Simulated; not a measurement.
# C3H5Si radical: a spread of methods and bases

Aim: run C3H5Si radical under a spread of inputs, and see what each costs and gives.

Method: the settings change from run to run; program: unnamed code, Gaussian basis.

## (1) The molecule

An earlier PBE0-D4 in a triple-zeta def2 set relaxation fixed the geometry.

SMILES `[C]#C[SiH2]C`, 9 atoms, charge 0, spin multiplicity 2.

Atoms are counted from 1 here; the program's logs count them from 0.

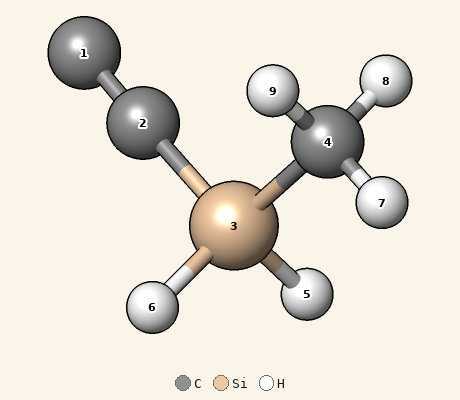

The geometry (carbon grey, silicon light orange, hydrogen white); atoms are numbered from 1 in the order of the file.

## (2) B3LYP/def2-TZVPD

Options: charge -1, multiplicity 1, finite nuclei, the search for lower states set to full.

The input, in.yaml:

```yaml
crystal:
  periodic: [false, false, false]
  atoms:
    - {symbol: C, position_ang: [2.756546, -1.240332, -0.105396]}
    - {symbol: C, position_ang: [1.806426, -0.490478, -0.179919]}
    - {symbol: Si, position_ang: [0.339736, 0.606666, -0.275382]}
    - {symbol: C, position_ang: [-1.172337, -0.299819, 0.326431]}
    - {symbol: H, position_ang: [0.189986, 1.029037, -1.691016]}
    - {symbol: H, position_ang: [0.621777, 1.802411, 0.558602]}
    - {symbol: H, position_ang: [-2.049660, 0.349273, 0.270370]}
    - {symbol: H, position_ang: [-1.359500, -1.185482, -0.283880]}
    - {symbol: H, position_ang: [-1.044474, -0.617475, 1.363089]}
basis:
  gaussian: {orbitals: def2-TZVPD, nuclear_model: gaussian}
total_charge: -1
hamiltonian: {xc: {name: B3LYP}}
scf: {lower_state_search: full}
```

Command:

```console
$ dft run in.yaml --threads 4 --pin off --events-out ev --progress --plain --max-ram 10444MiB
```

The log of the run:

```text
Functional definition: B3LYP
  name "B3LYP"
  cite "Stephens, Devlin, Chabalowski & Frisch, J. Phys. Chem. 98, 11623 (1994) doi:10.1021/j100096a001"
  cite "Becke, Phys. Rev. A 38, 3098 (1988) doi:10.1103/PhysRevA.38.3098"
  cite "Lee, Yang & Parr, Phys. Rev. B 37, 785 (1988) doi:10.1103/PhysRevB.37.785"
  cite "Vosko, Wilk & Nusair, Can. J. Phys. 58, 1200 (1980) doi:10.1139/p80-159"
  parameter a0 = 0.2
  parameter ax = 0.72
  parameter ac = 0.81
  exchange = (1 - a0 - ax)*slater_x + ax*b88_x + a0*exact_x
  correlation = (1 - ac)*vwn_rpa_c + ac*lyp_c
1066 factors; their error is unknown
mean field evaluation 1: about -11062.7346 eV, gradient 5.6e1 eV
mean field evaluation 2: about -10985.2997 eV, gradient 1.3e2 eV
mean field evaluation 4: about -11070.3326 eV, gradient 1.4e1 eV
mean field evaluation 8: about -11070.8315 eV, gradient 7.5e-2 eV
mean field evaluation 16: about -11062.7347 eV, gradient 5.6e1 eV
mean field evaluation 32: about -11020.5491 eV, gradient 5.8e1 eV
mean field -11070.83007392 eV, -406.8455011383 hartree, gradient 5.8e-5 eV, S^2 0.000000; 0 other end points of the search recorded, 0 dependent functions left out
reference -11070.83037444 eV, -406.8455121825 hartree; 19, 19 occupied and 180, 180 virtual orbitals, 1066 factors
Total energy: -11070.83037444 eV, -406.8455121825 hartree
```

Wall time 1.9 s (4 threads of AMD EPYC 7B13, shared host); peak memory 0.4 GiB.

## (3) PBE0-DH/6-31++G**

Options: finite nuclei.

Edit in.yaml of step 2 so:

```diff
@@ -13,5 +13,5 @@
 basis:
-  gaussian: {orbitals: def2-TZVPD, nuclear_model: gaussian}
-total_charge: -1
-hamiltonian: {xc: {name: B3LYP}}
-scf: {lower_state_search: full}
+  gaussian: {orbitals: "6-31++G**", nuclear_model: gaussian}
+magnetization: {spin_polarized: true, initial_magnetization: 1}
+hamiltonian: {xc: {name: PBE0-DH}}
+output: {forces: true}
```

Same command.

The log of the run, cut to the lines that bear on the results:

```text
Functional definition: PBE0-DH
  name "PBE0-DH"
  cite "Brémond & Adamo, J. Chem. Phys. 135, 024106 (2011) doi:10.1063/1.3604569"
  cite "Perdew, Burke & Ernzerhof, Phys. Rev. Lett. 77, 3865 (1996) doi:10.1103/PhysRevLett.77.3865"
[...]
984 factors; integrals over basis functions are off by at most 1.4e-3 eV
[...]
mean field -11055.03886080 eV, -406.2651847600 hartree, gradient 8.1e-6 eV, S^2 0.824208; 4 other end points of the search recorded, 0 dependent functions left out
8 core orbitals not correlated: weight in the atoms' cores, before any rotation towards them, 1.000 or more for the frozen orbitals, at most 0.000 for the correlated occupied ones
reference -11055.03890510 eV, -406.2651863879 hartree; 11, 10 occupied and 91, 92 virtual orbitals, 984 factors
second order -15.95889588 eV of doubles, -0.00000000 eV of singles
[...]
Total energy: -11057.03376709 eV, -406.3384962137 hartree
Atom 0 at     2.756546    -1.240332    -0.105396 Å, force     0.522240    -0.401191     0.037616 eV/Å
Atom 1 at     1.806426    -0.490478    -0.179919 Å, force    -0.461056     0.347977    -0.030986 eV/Å
Atom 2 at     0.339736     0.606666    -0.275382 Å, force     0.047994     0.195670    -0.076619 eV/Å
Atom 3 at    -1.172337    -0.299819     0.326431 Å, force    -0.110669    -0.052525     0.039548 eV/Å
Atom 4 at     0.189986     1.029037    -1.691016 Å, force     0.003925    -0.024414     0.088507 eV/Å
Atom 5 at     0.621777     1.802411     0.558602 Å, force    -0.022916    -0.072900    -0.051597 eV/Å
Atom 6 at    -2.049660     0.349273     0.270370 Å, force     0.045164    -0.058427     0.011710 eV/Å
Atom 7 at    -1.359500    -1.185482    -0.283880 Å, force    -0.001366     0.052663     0.047908 eV/Å
Atom 8 at    -1.044474    -0.617475     1.363089 Å, force    -0.023316     0.013147    -0.066086 eV/Å
Dipole moment:    -0.271820     0.015985     0.046719 e Å
```

Run time: 6 s. Hardware: 4 threads of AMD EPYC 7B13, shared host; peak memory 0.4 GiB.

Largest force 0.660 eV/Å, dipole 1.33 D, ⟨S²⟩ 0.824.

## (4) B97M-V/def2-SVP

Edit in.yaml of step 3 so:

```diff
@@ -13,5 +13,4 @@
 basis:
-  gaussian: {orbitals: "6-31++G**", nuclear_model: gaussian}
+  gaussian: {orbitals: def2-SVP}
 magnetization: {spin_polarized: true, initial_magnetization: 1}
-hamiltonian: {xc: {name: PBE0-DH}}
-output: {forces: true}
+hamiltonian: {xc: {name: B97M-V}}
```

Same command.

The log of the run, cut to the lines that bear on the results:

```text
Functional definition: B97M-V
  name "B97M-V"
  cite "Mardirossian & Head-Gordon, J. Chem. Phys. 142, 074111 (2015) doi:10.1063/1.4907719"
  cite "Becke, J. Chem. Phys. 107, 8554 (1997) doi:10.1063/1.475007"
  cite "Vydrov & Van Voorhis, J. Chem. Phys. 133, 244103 (2010) doi:10.1063/1.3521275"
  # Of w^i u^j: cxij and so on, Table III.
[...]
  gx(w, u) = cx00 + cx01*u + cx02*u^2 + (cx10 + cx11*u)*w
  gss(w, u) = css00 + css02*u^2 + css10*w + (css32*w^3 + css42*w^4)*u^2
  gos(w, u) = cos00 + cos01*u + cos03*u^3 + cos10*w + cos32*w^3*u^2
[...]
      + integral(e_c_pw_mod_opposite_spin*gos(b97_w_opposite, b97_u_opposite)) + vv10(b, c)
960 factors; their error is unknown
[...]
mean field -11058.41284873 eV, -406.3891765294 hartree, gradient 1.9e-5 eV, S^2 0.789925; 6 other end points of the search recorded, 0 dependent functions left out
reference -11058.41289806 eV, -406.3891783423 hartree; 19, 18 occupied and 66, 67 virtual orbitals, 960 factors
Total energy: -11058.41289806 eV, -406.3891783423 hartree
```

Wall time 4.9 s (4 threads of AMD EPYC 7B13, shared host); peak memory 0.33 GiB.

⟨S²⟩ 0.790.

## (5) SVWN5/cc-pVDZ

Set apart from the defaults: a grid of angular degree 11, relativity set to scalar, the search for lower states set to off.

Edit in.yaml of step 4 so:

```diff
@@ -13,4 +13,6 @@
 basis:
-  gaussian: {orbitals: def2-SVP}
+  gaussian: {orbitals: cc-pVDZ, final_grid: {core_spheres: 5, valence_spheres: 4, degree: 11}}
 magnetization: {spin_polarized: true, initial_magnetization: 1}
-hamiltonian: {xc: {name: B97M-V}}
+hamiltonian: {xc: {name: SVWN5}, pseudopotentials: {relativity: scalar}}
+scf: {lower_state_search: off}
+output: {forces: true}
```

Launched as before.

The log of the run, cut to the lines that bear on the results:

```text
Functional definition: SVWN5
  name "SVWN5"
  cite "Dirac, Proc. Camb. Phil. Soc. 26, 376 (1930) doi:10.1017/S0305004100016108"
  cite "Slater, Phys. Rev. 81, 385 (1951) doi:10.1103/PhysRev.81.385"
  cite "Vosko, Wilk & Nusair, Can. J. Phys. 58, 1200 (1980) doi:10.1139/p80-159"
[...]
1068 factors; their error is unknown
[...]
mean field -11019.02123259 eV, -404.9415613367 hartree, gradient 7.6e-6 eV, S^2 0.768052; 0 other end points of the search recorded, 0 dependent functions left out
[...]
reference -11019.02124404 eV, -404.9415617576 hartree; 19, 18 occupied and 66, 67 virtual orbitals, 1068 factors
Total energy: -11019.02124404 eV, -404.9415617576 hartree
Relativity: scalar
Atom 0 at     2.756546    -1.240332    -0.105396 Å, force     1.725166    -1.388598     0.144882 eV/Å
Atom 1 at     1.806426    -0.490478    -0.179919 Å, force    -1.605176     1.358070    -0.156693 eV/Å
Atom 2 at     0.339736     0.606666    -0.275382 Å, force    -0.134323    -0.400004     0.162317 eV/Å
Atom 3 at    -1.172337    -0.299819     0.326431 Å, force     0.167172     0.082723    -0.060646 eV/Å
Atom 4 at     0.189986     1.029037    -1.691016 Å, force    -0.039885     0.109616    -0.422390 eV/Å
Atom 5 at     0.621777     1.802411     0.558602 Å, force     0.090780     0.342749     0.257007 eV/Å
Atom 6 at    -2.049660     0.349273     0.270370 Å, force    -0.349087     0.433103    -0.080990 eV/Å
Atom 7 at    -1.359500    -1.185482    -0.283880 Å, force    -0.022357    -0.441466    -0.420965 eV/Å
Atom 8 at    -1.044474    -0.617475     1.363089 Å, force     0.167709    -0.096194     0.577478 eV/Å
Dipole moment:    -0.342191     0.036895     0.053193 e Å
Checks for a lower state left out: stability, starts, cluster_reference, orbital_swaps, neighbouring_geometries, increment
```

Wall time 0.35 s (4 threads of AMD EPYC 7B13, shared host).

Largest force 2.219 eV/Å, dipole 1.67 D, ⟨S²⟩ 0.768.

## (6) wB97X/cc-pVDZ

This run has coordinates scaled by 1.12, finite nuclei.

The input, in.yaml:

```yaml
crystal:
  periodic: [false, false, false]
  atoms:
    - {symbol: C, position_ang: [3.087332, -1.389172, -0.118044]}
    - {symbol: C, position_ang: [2.023197, -0.549335, -0.201509]}
    - {symbol: Si, position_ang: [0.380504, 0.679466, -0.308427]}
    - {symbol: C, position_ang: [-1.313017, -0.335797, 0.365603]}
    - {symbol: H, position_ang: [0.212784, 1.152521, -1.893938]}
    - {symbol: H, position_ang: [0.696391, 2.018700, 0.625635]}
    - {symbol: H, position_ang: [-2.295619, 0.391185, 0.302814]}
    - {symbol: H, position_ang: [-1.522640, -1.327739, -0.317946]}
    - {symbol: H, position_ang: [-1.169811, -0.691572, 1.526660]}
basis:
  gaussian: {orbitals: cc-pVDZ, nuclear_model: gaussian}
magnetization: {spin_polarized: true, initial_magnetization: 1}
hamiltonian: {xc: {name: wB97X}}
```

The command is unchanged.

The log of the run, cut to the lines that bear on the results:

```text
Functional definition: wB97X
  name "wB97X"
  cite "Chai & Head-Gordon, J. Chem. Phys. 128, 084106 (2008) doi:10.1063/1.2834918"
  cite "Becke, J. Chem. Phys. 107, 8554 (1997) doi:10.1063/1.475007"
[...]
  # The coefficients of nought are those of the uniform gas.
[...]
      + exact_x_lr(omega)
[...]
      + integral(e_c_pw_opposite_spin*poly(b97_u_opposite, 1, cos1, cos2, cos3, cos4))
797 factors; integrals over basis functions are off by at most 1.5e-3 eV
280 factors; integrals over basis functions are off by at most 1.1e-5 eV
[...]
mean field -11062.28805570 eV, -406.5315877588 hartree, gradient 3.0e-6 eV, S^2 0.753339; 4 other end points of the search recorded, 0 dependent functions left out
reference -11062.28802619 eV, -406.5315866744 hartree; 19, 18 occupied and 66, 67 virtual orbitals, 797 factors
Total energy: -11062.28802619 eV, -406.5315866744 hartree
```

Wall time 14 s (4 threads of AMD EPYC 7B13, shared host); peak memory 0.33 GiB.

⟨S²⟩ 0.753.

(Continued in part 2 of 2.)
